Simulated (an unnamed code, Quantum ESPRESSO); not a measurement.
# LiBr (P6_3mc): modes at Γ and the response to a field, part 3 of 3

Aim: the zone-centre modes of LiBr (P6_3mc).

Quantum ESPRESSO 7.5; DFT LDA, scalar-relativistic, plane waves, JTH PAW pseudopotentials.

So far, highest optical zone-centre mode (no LO-TO term) (cm⁻¹): step 6 (zone-centre analysis) 359; step 7 (ASR crystal) 359. The relaxed cell has a = 4.047, c = 6.484 Å (conventional setting).

## (8) Sum rules set otherwise (asr no)

Without the rule the raw error of the acoustic modes shows.

Contents of dynmat.in:

```
&input
   fildyn = 'g.dyn'
   asr = 'no'
   lperm = .true.
/
```

Launch:

```bash
$ dynmat.x -in dynmat.in > dynmat.out
```

Output:

```text
[banner, memory and clock lines left out]
Program DYNMAT v.7.5

     Reading Dynamical Matrix from file g.dyn
     ...Force constants read
     ...epsilon and Z* read
     A direction for q was not specified:TO-LO splitting will be absent

     Polarizability (A^3 units)
     multiply by 0.604528 for Clausius-Mossotti correction
        14.253928   -0.000000    0.000000
         0.000000   14.253928   -0.000000
         0.000000   -0.000000   14.575640

     IR activities are in (D/A)^2/amu units

# mode   [cm-1]    [THz]      IR
    1     -0.58   -0.0174    0.0001
    2     -0.58   -0.0174    0.0001
    3      1.10    0.0331    0.0001
    4     41.68    1.2495    0.0000
    5     41.68    1.2495    0.0000
    6    115.84    3.4728    0.0000
    7    308.03    9.2345    7.2648
    8    321.06    9.6251    0.0000
    9    321.06    9.6251    0.0000
   10    324.22    9.7200    6.8875
   11    324.22    9.7200    6.8875
   12    359.43   10.7754    0.0000

Electronic dielectric permittivity tensor (relative, adimensional)
         2.947891   -0.000000    0.000000
         0.000000    2.947891   -0.000000
         0.000000   -0.000000    2.991854

 ... with zone-center polar mode contributions
         4.467544   -0.000000   -0.000000
        -0.000000    4.467544    0.000000
        -0.000000    0.000000    4.767725

78 [cm-1]
[end of the log left out, with the tail of the file of modes that dynmat.x writes under the same name]
```

Numbers from this step:

```
mean static dielectric constant : 4.568
```

Zone-centre frequencies as printed; negative means imaginary. Modes:

```
mode  frequency (cm⁻¹)
   1             -0.58
   2             -0.58
   3               1.1
   4             41.68
   5             41.68
   6             115.8
   7               308
   8             321.1
   9             321.1
  10             324.2
  11             324.2
  12             359.4
```

Against the first rule no mode moves by more than 1.2 cm⁻¹.

## (9) Modes along a direction of q (1 0 0)

A longitudinal polar mode sets up a macroscopic field that stiffens it; the term hangs on the direction from which q goes to zero.

Contents of dynmat.in:

```
&input
   fildyn = 'g.dyn'
   asr = 'simple'
   q(1) = 1.0
   q(2) = 0.0
   q(3) = 0.0
/
```

Launch:

```bash
$ dynmat.x -in dynmat.in > dynmat.out
```

Output:

```text
[banner, memory and clock lines left out]
Program DYNMAT v.7.5

     Reading Dynamical Matrix from file g.dyn
     ...Force constants read
     ...epsilon and Z* read

     Polarizability (A^3 units)
     multiply by 0.604528 for Clausius-Mossotti correction
        14.253928   -0.000000    0.000000
         0.000000   14.253928   -0.000000
         0.000000   -0.000000   14.575640

     IR activities are in (D/A)^2/amu units

# mode   [cm-1]    [THz]      IR
    1     -0.00   -0.0000    0.0000
    2     -0.00   -0.0000    0.0000
    3      0.00    0.0000    0.0000
    4     41.68    1.2496    0.0000
    5     41.68    1.2496    0.0000
    6    115.84    3.4728    0.0000
    7    308.01    9.2339    7.3461
    8    321.07    9.6254    0.0000
    9    321.07    9.6254    0.0000
   10    324.23    9.7203    6.9736
   11    359.41   10.7749    0.0000
   12    399.99   11.9915    6.9736

[end of the log left out, with the tail of the file of modes that dynmat.x writes under the same name]
```

Read from the output:

```yaml
highest_mode_moved_by_the_lo_to_term: 400.0 cm⁻¹
```

Zone-centre frequencies as printed; negative means imaginary. Modes:

```
mode  frequency (cm⁻¹)
   1                 0
   2                 0
   3                 0
   4             41.68
   5             41.68
   6             115.8
   7               308
   8             321.1
   9             321.1
  10             324.2
  11             359.4
  12               400
```

The field moves one mode, from 324 to 400 cm⁻¹; the others stay.

## (10) The LO-TO splitting (0 0 1)

Contents of dynmat.in:

```
&input
   fildyn = 'g.dyn'
   asr = 'simple'
   q(1) = 0.0
   q(2) = 0.0
   q(3) = 1.0
/
```

Launch:

```bash
$ dynmat.x -in dynmat.in > dynmat.out
```

Output:

```text
[banner, memory and clock lines left out]
Program DYNMAT v.7.5

     Reading Dynamical Matrix from file g.dyn
     ...Force constants read
     ...epsilon and Z* read

     Polarizability (A^3 units)
     multiply by 0.604528 for Clausius-Mossotti correction
        14.253928   -0.000000    0.000000
         0.000000   14.253928   -0.000000
         0.000000   -0.000000   14.575640

     IR activities are in (D/A)^2/amu units

# mode   [cm-1]    [THz]      IR
    1     -0.00   -0.0000    0.0000
    2     -0.00   -0.0000    0.0000
    3     -0.00   -0.0000    0.0000
    4     41.68    1.2496    0.0000
    5     41.68    1.2496    0.0000
    6    115.84    3.4728    0.0000
    7    321.07    9.6254    0.0000
    8    321.07    9.6254    0.0000
    9    324.23    9.7203    6.9736
   10    324.23    9.7203    6.9736
   11    359.41   10.7749    0.0000
   12    389.64   11.6811    7.3461

[end of the log left out, with the tail of the file of modes that dynmat.x writes under the same name]
```

Numbers from this step:

* highest mode moved by the LO-TO term: 389.6 cm⁻¹

Zone-centre frequencies as printed; negative means imaginary. Modes:

| mode | frequency (cm⁻¹) |
| --- | --- |
| 1 | 0 |
| 2 | 0 |
| 3 | 0 |
| 4 | 41.68 |
| 5 | 41.68 |
| 6 | 115.8 |
| 7 | 321.1 |
| 8 | 321.1 |
| 9 | 324.2 |
| 10 | 324.2 |
| 11 | 359.4 |
| 12 | 389.6 |

The field moves one mode, from 308 to 390 cm⁻¹; the others stay.

## (11) Modes along a direction of q (1 1 1)

Contents of dynmat.in:

```
&input
   fildyn = 'g.dyn'
   asr = 'simple'
   q(1) = 1.0
   q(2) = 1.0
   q(3) = 1.0
/
```

Launch:

```bash
$ dynmat.x -in dynmat.in > dynmat.out
```

Output:

```text
[banners, grids, parts of the stress and lines that vanish by symmetry left out]
[banner, memory and clock lines left out]
Program DYNMAT v.7.5

     Reading Dynamical Matrix from file g.dyn
     ...Force constants read
     ...epsilon and Z* read

     Polarizability (A^3 units)
     multiply by 0.604528 for Clausius-Mossotti correction
        14.253928   -0.000000    0.000000
         0.000000   14.253928   -0.000000
         0.000000   -0.000000   14.575640

     IR activities are in (D/A)^2/amu units

# mode   [cm-1]    [THz]      IR
    1     -0.00   -0.0000    0.0000
    2      0.00    0.0000    0.0000
[...]
11    359.41   10.7749    0.0000
   12    396.94   11.8999    7.0739

[end of the log left out, with the tail of the file of modes that dynmat.x writes under the same name]
```

Read from the output:

```
highest mode moved by the LO-TO term : 396.9 cm⁻¹
```

Zone-centre frequencies as printed; negative means imaginary. Modes:

```
mode  frequency (cm⁻¹)
   1                 0
   2                 0
   3                 0
   4             41.68
   5             41.68
   6             115.8
   7             313.1
   8             321.1
   9             321.1
  10             324.2
  11             359.4
  12             396.9
```

The field moves 2 modes; the highest of them now lies at 397 cm⁻¹, where the highest that moved away lay at 324.

## (12) The same in the unnamed code

The same cell goes through another code, with its own cutoff. The potentials differ. Its k mesh is centred on Γ.

This step: DFT LDA, scalar-relativistic, plane waves, PseudoDojo norm-conserving pseudopotentials (unnamed code).

Contents of input.yaml:

```yaml
crystal:
  lattice:
    - [4.0466238573, 0.0, 0.0]
    - [-2.0233119276, 3.5044790606, 0.0]
    - [0.0, 0.0, 6.4843072404]
  atoms:
    - { symbol: Li, position: [0.6666666667, 0.3333333333, 0.8777829812] }
    - { symbol: Li, position: [0.3333333333, 0.6666666667, 0.3777829812] }
    - { symbol: Br, position: [0.6666666667, 0.3333333333, 0.4972150188] }
    - { symbol: Br, position: [0.3333333333, 0.6666666667, 0.9972150188] }
kpoints:
  mp_grid: { grid: [6, 6, 4] }
hamiltonian:
  xc: lda
  pseudopotentials: { kind: nc, accuracy: standard }
scf:
  occupations: { method: fixed }
output:
  eigenvalues: true
phonons:
  method: dfpt
  dielectric: true
  rigid_motions: translations
```

Launch:

```bash
$ dft run input.yaml --threads 4 --pin off --max-ram 8192MiB --backend cpu --events-out ev --progress --plain --runs-dir out
```

Output:

```text
Engine: dft, aarch64-unknown-linux-gnu
Pseudopotentials: kind: nc
Pseudopotential: Li, nc, valence charge 3, recommended cutoff 1006.821291 eV (normal), Li.nc.paw (PseudoDojo's, or run here from an input of PseudoDojo's; its table is named by hamiltonian.pseudopotentials.accuracy)
Pseudopotential: Br, nc, valence charge 7, recommended cutoff 598.650497 eV (normal), Br.nc.paw (PseudoDojo's, or run here from an input of PseudoDojo's; its table is named by hamiltonian.pseudopotentials.accuracy)
Functional definition: SPW92
  exchange = slater_x
  correlation = pw_c
Crystal: 4 atoms, lattice volume = 91.956 Å³
Basis set: ecut = 1006.821291 eV, 6717 PW (Γ), exchange–correlation on 90×90×144 points (8 copies of the dense FFT grid, shifted against one another)
Bands: 14, of which v1, the nominal top of the filled ones, is band 10 counted from 1 (9 counted from 0)
Symmetry: 12 space group operations
k-points: 47 of 144 (irreducible under 2 space group operations, time reversal used)
Non-local potential: Li, projectors of the file, l = 0: 2, l = 1: 2
Non-local potential: Br, projectors of the file, l = 0: 2, l = 1: 2, l = 2: 2
Initial density: superposition of atomic densities (chi_scale 0.1, normalization cell, long waves kept (reshape's long-wave potential 0.00 eV rms))
Initial wavefunctions: pseudopotential atomic-orbital guess
Functional: x = slater, c = lda
SCF iter   1: F=—  HF=-1252.865286 eV  |F-HF|=—  |Δ(HF+E_count)|=         —  Δρ=3.09e-2  dr2=7.19e-1  ethr=3.10e-3  ⟨swp⟩=4.9  Hψ=3375  notcnv=0  defer=93
preconditioner: auto → Resta (q_TF=auto, 2.116 Å⁻¹)  ε∞=2.8  [insulator: Δε(μ)=4.756 eV  Ē_g=11.567 eV  n_scr=22 (ndim 8)  ℏωp=15.5 eV  f_vac=0.000  ε∞_Penn≈2.8]
SCF iter   2: F=—  HF=-1252.587429 eV  |F-HF|=—  |Δ(HF+E_count)|=   2.78e-1  Δρ=1.51e-2  dr2=2.37e-1  ethr=3.10e-3  ⟨swp⟩=1.8  Hψ=1099  notcnv=0  defer=91
SCF iter   3: F=—  HF=-1252.470622 eV  |F-HF|=—  |Δ(HF+E_count)|=   1.17e-1  Δρ=2.70e-3  dr2=3.47e-3  ethr=1.18e-3  ⟨swp⟩=2.8  Hψ=1277  notcnv=0  defer=93
SCF iter   4: F=—  HF=-1252.471211 eV  |F-HF|=—  |Δ(HF+E_count)|=   5.89e-4  Δρ=3.10e-4  dr2=1.21e-4  ethr=1.73e-5  ⟨swp⟩=2.0  Hψ=753  notcnv=0  defer=93
SCF iter   5: F=—  HF=-1252.471248 eV  |F-HF|=—  |Δ(HF+E_count)|=   3.65e-5  Δρ=4.79e-5  dr2=2.31e-6  ethr=6.07e-7  ⟨swp⟩=2.5  Hψ=1106  notcnv=0  defer=93
SCF iter   6: F=—  HF=-1252.471247 eV  |F-HF|=—  |Δ(HF+E_count)|=   4.50e-7  Δρ=1.08e-5  dr2=1.21e-7  ethr=1.15e-8  ⟨swp⟩=2.4  Hψ=1031  notcnv=0  defer=81
SCF iter   7: F=—  HF=-1252.471247 eV  |F-HF|=—  |Δ(HF+E_count)|=  7.02e-10  Δρ=3.47e-6  dr2=1.19e-8  ethr=6.07e-10  ⟨swp⟩=2.0  Hψ=1028  notcnv=0  defer=81
SCF iter   8: F=—  HF=-1252.471247 eV  |F-HF|=—  |Δ(HF+E_count)|=   3.31e-9  Δρ=7.68e-7  dr2=5.25e-10  ethr=5.97e-11  ⟨swp⟩=2.2  Hψ=1003  notcnv=0  defer=81
SCF iter   9: F=-1252.471247 eV  HF=-1252.471247 eV  |F-HF|=0.00e0  |Δ(HF+E_count)|=  5.00e-11  Δρ=8.24e-8  dr2=5.10e-12  ethr=1.00e-12  ⟨swp⟩=10.3  Hψ=4926  notcnv=0
SCF 1 converged in 9 iterations: F = -1252.471247 eV  dr2 = 5.10e-12
DFPT response loops at Γ: preconditioner auto → none (the input reference at scf.mixing.eps_inf says where Resta's filter doesn't serve); β = 0.50; Broyden in place of MSR1
── the response to a field inside a basis, on 6×6×4 k-points: an SCF that follows is theirs, and a resumed run solves both again ──
Bands: 11, of which v1, the nominal top of the filled ones, is band 10 counted from 1 (9 counted from 0)
k-points: 24 of 144 (irreducible under 4 space group operations, time reversal used)
Initial density: handed on by an earlier stage of this run
Initial wavefunctions: pseudopotential atomic-orbital guess (no wavefunctions were taken with the density)
Eigensolver: Dense (24 Hₖ)
SCF iter   1: F=—  HF=-1252.469256 eV  |F-HF|=—  |Δ(HF+E_count)|=         —  Δρ=5.75e-5  dr2=4.35e-7  ethr=1.00e-1
preconditioner: auto → Resta (q_TF=auto, 2.116 Å⁻¹)  ε∞=3.2  [insulator: Δε(μ)=5.243 eV  Ē_g=10.403 eV  n_scr=22 (ndim 8)  ℏωp=15.5 eV  f_vac=0.019  ε∞_Penn≈3.2]
SCF iter   2: F=—  HF=-1252.469256 eV  |F-HF|=—  |Δ(HF+E_count)|=   8.12e-7  Δρ=2.97e-5  dr2=1.25e-7  ethr=2.17e-9
SCF iter   3: F=-1252.469257 eV  HF=-1252.469257 eV  |F-HF|=4.87e-10  |Δ(HF+E_count)|=   3.26e-7  Δρ=1.05e-6  dr2=6.54e-10  ethr=6.26e-10
SCF 1 converged in 3 iterations: F = -1252.469257 eV  dr2 = 6.54e-10
DFPT response loops at Γ: mixed as the last ones told, above
SCF converged after 9 iterations
Free energy (F): -1252.471247 eV
Harris-Foulkes:  -1252.471247 eV  (|F-HF|=0.00e0)
Internal energy: -1252.471247 eV  (E = F + TS)
E sigma→0 (E₀):  -1252.471247 eV
Fermi energy:    0.586865 eV
--- Per-component energies (eV) ---
  E_band       = -224.032392
  E_kinetic    = 520.291528
  E_local      = -742.970078  (includes V_loc(G=0)·N_el)
  E_nonlocal   = -118.704712
  E_hartree    = 216.650553
  E_xc         = -370.092709
  E_vxc        = -315.950205  (∫ρ·V_xc dr)
  E_ewald      = -757.645829
  E_smearing   = -0.000000  (= −TS)
  E_closure    = 0.000000  (closes the sum)
  Σ components = -1252.471247   (vs F -1252.471247, Δ=0.00e0)
--- Band table (eV; the first three rows and the last of 47) ---
  k-point 0: bands = [... 6 lower, 0.0827, 0.5016, 0.5016, 0.5869, 5.4012, 7.4010, 9.0230, 9.0230]
  k-point 1: bands = [... 6 lower, 0.1410, 0.1410, 0.4371, 0.4371, 5.9029, 7.2799, 9.0517, 9.0517]
  k-point 2: bands = [... 6 lower, 0.2859, 0.2859, 0.2859, 0.2859, 6.7809, 6.7809, 9.2859, 9.2859]
  k-point 46: bands = [... 6 lower, -0.8324, -0.4841, -0.2918, 0.0508, 7.1243, 7.7409, 8.6219, 9.3733]
--- Phonons (Γ-DFPT): 4 representative perturbations + reference, on 47 of 144 k-points (Σ response iterations 16) ---
  k mesh reduced under 2 symmetry operations, with k and −k counted as one. Each operation leaves every solved perturbation unchanged. A smaller set is not considered because the run solves the response to a homogeneous field
  ASR residual: 9.191e-5 → 0.000e0 eV/Å²; symmetrization residual: 9.893e-7 eV/Å²
  ASR residual per site (eV/Å²): 2.22e-5 2.22e-5 9.19e-5 9.19e-5
  Γ frequencies (cm⁻¹): 0.00 0.00 0.00 42.18 42.18 115.66 305.82 318.82 318.82 321.95 321.95 357.91
  ε∞ (high-frequency dielectric tensor):
        2.935908    -0.000000     0.000000
       -0.000000     2.935908     0.000000
        0.000000     0.000000     2.982278
  ε⁰ (static dielectric tensor: ions relaxed, cell fixed):
        4.512929    -0.000000     0.000000
       -0.000000     4.512929     0.000000
        0.000000     0.000000     4.825480
  ε⁰ − ε∞ (ionic part):
        1.577021    -0.000000     0.000000
       -0.000000     1.577021     0.000000
        0.000000     0.000000     1.843203
  softest optical mode at Γ: 42.18 cm⁻¹; the repairs (sum rule, projections) moved no ω² at Γ by more than (1.16 cm⁻¹)²
  Born effective charges Z* (e; rows j = field, columns β = displacement):
    site 0:
         0.98755   -0.00000    0.00000
        -0.00000    0.98755   -0.00000
         0.00000   -0.00000    1.01417
    site 1:
         0.98755   -0.00000    0.00000
        -0.00000    0.98755    0.00000
         0.00000    0.00000    1.01417
    site 2:
        -0.98755    0.00000    0.00000
         0.00000   -0.98755    0.00000
         0.00000   -0.00000   -1.01417
    site 3:
        -0.98755   -0.00000   -0.00000
         0.00000   -0.98755   -0.00000
        -0.00000    0.00000   -1.01417
  Z* charge neutrality: 1.386e-3 e pre-enforcement
  solved inside a basis spanned on kpoints, on 6×6×4 k-points, its susceptibility summed on 10×10×6: ε∞ is read to err by 6.1e-3, Z* by 8.0e-3 e (field_mesh: kpoints solves on kpoints); Z* is corrected for what the basis lacks
  optical modes at Γ without the LO–TO term, one row a degenerate level:
      ω (cm⁻¹)  modes    IR ((D/Å)²/amu)
         42.18      2             0.0000
        115.66      1             0.0000
        305.82      1             7.4324
        318.82      2             0.0000
        321.95      2            14.0946
        357.91      1             0.0000
  optical modes at Γ + LO–TO along q̂ = [1.0000, 0.0000, 0.0000]:
      ω (cm⁻¹)  modes    IR ((D/Å)²/amu)
         42.18      2             0.0000
        115.66      1             0.0000
        305.82      1             7.4324
        318.82      2             0.0000
        321.95      1             7.0473
        357.91      1             0.0000
        399.15      1             7.0473
  optical modes at Γ + LO–TO along q̂ = [0.0000, 1.0000, 0.0000]:
      ω (cm⁻¹)  modes    IR ((D/Å)²/amu)
         42.18      2             0.0000
        115.66      1             0.0000
        305.82      1             7.4324
        318.82      2             0.0000
        321.95      1             7.0473
        357.91      1             0.0000
        399.15      1             7.0473
  optical modes at Γ + LO–TO along q̂ = [0.0000, 0.0000, 1.0000]:
      ω (cm⁻¹)  modes    IR ((D/Å)²/amu)
         42.18      2             0.0000
        115.66      1             0.0000
        318.82      2             0.0000
        321.95      2            14.0946
        357.91      1             0.0000
        389.01      1             7.4324
```

Run time: 45 s. Hardware: 4 threads; peak memory 1.2 GiB.

This step gave:

```yaml
gap_on_the_k_mesh: 4.814 eV
sum_rule_residual_before_enforcement: 9.19e-5 eV/Å²
miss_of_the_charge_sum_rule: 0.001386 e
estimated_error_of_the_dielectric_tensor: 0.006134
estimated_error_of_the_born_charges: 0.007998 e
highest_optical_zone_centre_mode_no_lo_to_term: 357.9 cm⁻¹
lowest_optical_zone_centre_mode: 42.18 cm⁻¹
mean_high_frequency_dielectric_constant: 2.951
largest_born_charge_in_size_third_of_the_trace: 0.9965 e
mean_static_dielectric_constant: 4.617
highest_mode_moved_by_the_lo_to_term: 399.1 cm⁻¹
```

Transverse modes. Infrared lines, with heights relative to the strongest:

| position (cm⁻¹) | label | IR intensity ((D/Å)²/amu), degenerate modes summed, relative |
| --- | --- | --- |
| 42 | E2 | 0.0 |
| 116 | B1 | 0.0 |
| 306 | A1 | 53 |
| 319 | E2 | 0.0 |
| 322 | E1 | 100 |
| 358 | B1 | 0.0 |

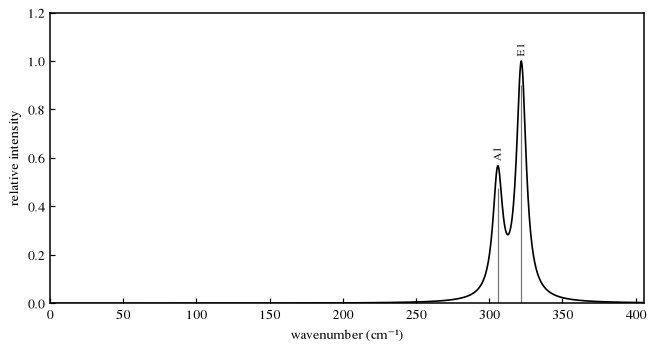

The infrared spectrum, broadened with Lorentzians of width 8 cm⁻¹; bars mark the lines.

## (13) Side by side: QE JTH and the unnamed code, PseudoDojo

Worked out from the results:

* root-mean-square difference: 1.77 cm⁻¹
* largest difference: 2.28 cm⁻¹

Frequencies side by side, by row:

```csv
q (reciprocal lattice),mode,QE JTH (cm⁻¹),"unnamed code, PseudoDojo (cm⁻¹)"
0 0 0,1,0,0
0 0 0,2,0,0
0 0 0,3,0,0
0 0 0,4,41.68,42.18
0 0 0,5,41.68,42.18
0 0 0,6,115.8,115.7
0 0 0,7,308,305.8
0 0 0,8,321.1,318.8
0 0 0,9,321.1,318.8
0 0 0,10,324.2,321.9
0 0 0,11,324.2,321.9
0 0 0,12,359.4,357.9
```

The two runs side by side. Further quantities:

```csv
quantity,QE JTH,"unnamed code, PseudoDojo"
mean ε∞,2.963,2.951
"largest Born charge in size (e; the first before, the second after the charge sum rule)",0.998,0.996
```

At the zone centre the largest difference (acoustic modes at Γ apart) is 0.6 % of the highest mode.

## (14) Summary of results

```yaml
space_group_after_relaxation: P6_3mc
volume_per_atom: 23.0 Å³
gap_on_the_k_mesh: 4.80 eV
highest_optical_zone_centre_mode_no_lo_to_term: 359.4 cm⁻¹
lowest_optical_zone_centre_mode: 41.7 cm⁻¹
highest_mode_moved_by_the_lo_to_term: 400.0 cm⁻¹
mean_high_frequency_dielectric_constant: 2.96
largest_born_charge_in_size_third_of_the_trace: 0.998 e
mean_static_dielectric_constant: 4.59
imaginary_optical_modes_at_the_zone_centre_no_q_mesh_in_this_session: none
largest_difference_from_dft_pseudodojo: 2.28 cm⁻¹
```

In words: At the LDA level the optical modes of LiBr (P6_3mc) at the zone centre (no LO-TO term) run from 42 to 359 cm⁻¹. Along the directions run, the highest mode that the macroscopic field moves lies at 400 cm⁻¹. Lattice motion raises the mean dielectric constant from 2.963 to 4.587. The Born charge of Li is 0.9839 e against a formal charge of +1, close to the ionic value. Of the 9 optical modes, 4 are Raman active alone, 2 are silent and 3 are both infrared and Raman active. QE JTH and the unnamed code, PseudoDojo differ by 1.8 cm⁻¹ in the root mean square and by 2.3 cm⁻¹ at most, 0.6 % of the highest mode compared (acoustic modes at Γ left out); the two use different potentials, and the cell was not relaxed for the second set. These are harmonic frequencies at zero temperature: anharmonic shifts and linewidths and thermal expansion are left out. The structure comes from a database and need not be the phase that is stable at ambient conditions.

[Host names and launcher messages were left out of these logs when they were recorded.]

[Logs are printed without paths, hosts, clocks, repeated set-up lines and the standing remarks that a program may print on its own settings, such as how far it seeks lower states.]

[Hosts, paths, dates, database ids (printed as entryN), source tags and the programs' standing remarks are cut or masked in the printed files.]
